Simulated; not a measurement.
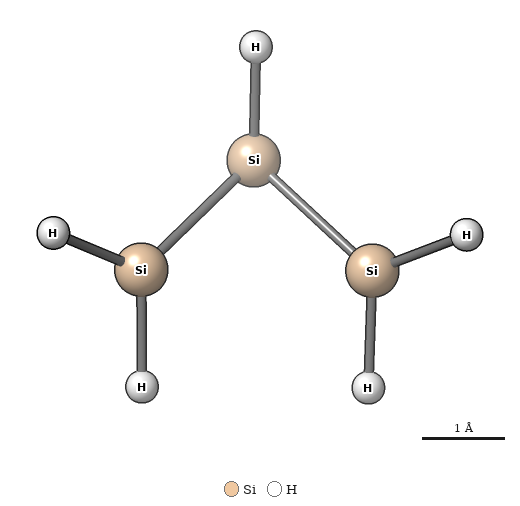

**Figure 1.** The input geometry (ball-and-stick view, seen on its broad side). Bond lengths as drawn: H–Si 1.48 to 1.49 Å and Si–Si 2.22 Å.

**Single-point calculation of Si$_{3}$H$_{5}$ (charge +1)**

The run: single-point calculation of Si$_{3}$H$_{5}$, charge +1. Method and program: RKS B3LYP-D4/def2-TZVPP.

The geometry is a minimum found at another level. The geometry comes from this level: PBE0-D4/def2-TZVP.

Input file:
```yaml
crystal:
  periodic: [false, false, false]
  atoms:
    - {symbol: Si, position_ang: [-1.005451, 0.733856, -0.749403]}
    - {symbol: Si, position_ang: [-0.111909, 0.684785, 1.281386]}
    - {symbol: Si, position_ang: [0.842711, -1.114137, 0.399621]}
    - {symbol: H, position_ang: [-1.821095, -0.410884, -1.206059]}
    - {symbol: H, position_ang: [-1.009120, 1.914782, -1.639892]}
    - {symbol: H, position_ang: [0.819760, 1.802475, 1.580083]}
    - {symbol: H, position_ang: [2.295752, -1.389788, 0.414868]}
    - {symbol: H, position_ang: [-0.010649, -2.221099, -0.080605]}
basis:
  gaussian: {orbitals: def2-TZVPP}
total_charge: 1
hamiltonian: {xc: {name: B3LYP}, dispersion: d4}
```

Hardware: 2 threads of Arm Neoverse V2, 23 GiB of memory available, shared host.

Launched with:
```bash
dft run in.yaml --threads 2 --pin off --events-out ev --progress --plain --max-ram 4352MiB
```

What the program printed:
```
Functional definition: B3LYP
  name "B3LYP"
  cite "Stephens, Devlin, Chabalowski & Frisch, J. Phys. Chem. 98, 11623 (1994) doi:10.1021/j100096a001"
  cite "Becke, Phys. Rev. A 38, 3098 (1988) doi:10.1103/PhysRevA.38.3098"
  cite "Lee, Yang & Parr, Phys. Rev. B 37, 785 (1988) doi:10.1103/PhysRevB.37.785"
  cite "Vosko, Wilk & Nusair, Can. J. Phys. 58, 1200 (1980) doi:10.1139/p80-159"
  parameter a0 = 0.2
  parameter ax = 0.72
  parameter ac = 0.81
  exchange = (1 - a0 - ax)*slater_x + ax*b88_x + a0*exact_x
  correlation = (1 - ac)*vwn_rpa_c + ac*lyp_c
1168 factors; their error is unknown
mean field evaluation 1: about -23705.2210 eV, gradient 2.4e1 eV
mean field evaluation 2: about -23705.6069 eV, gradient 2.3e1 eV
mean field evaluation 4: about -23707.1463 eV, gradient 3.0e0 eV
mean field evaluation 8: about -23707.1824 eV, gradient 6.0e-2 eV
mean field evaluation 16: about -23707.2092 eV, gradient 3.3e-5 eV
mean field -23707.20917939 eV, -871.2238680192 hartree, gradient 3.3e-5 eV, S^2 0.000000; 0 other end points of the search recorded, 0 dependent functions left out
reference -23707.20946370 eV, -871.2238784673 hartree; 23, 23 occupied and 173, 173 virtual orbitals, 1168 factors
Total energy: -23707.54190982 eV, -871.2360956367 hartree
```

Key numbers:

- outcome: converged
- total energy: −23707.5419 eV
- mean-field energy: −23707.2095 eV
- dispersion energy: −0.3324 eV
- SCF solution under orbital rotations: stable
- wall time: 2.5 s (CPU time 4.8 s)
- peak memory: 0.33 GiB
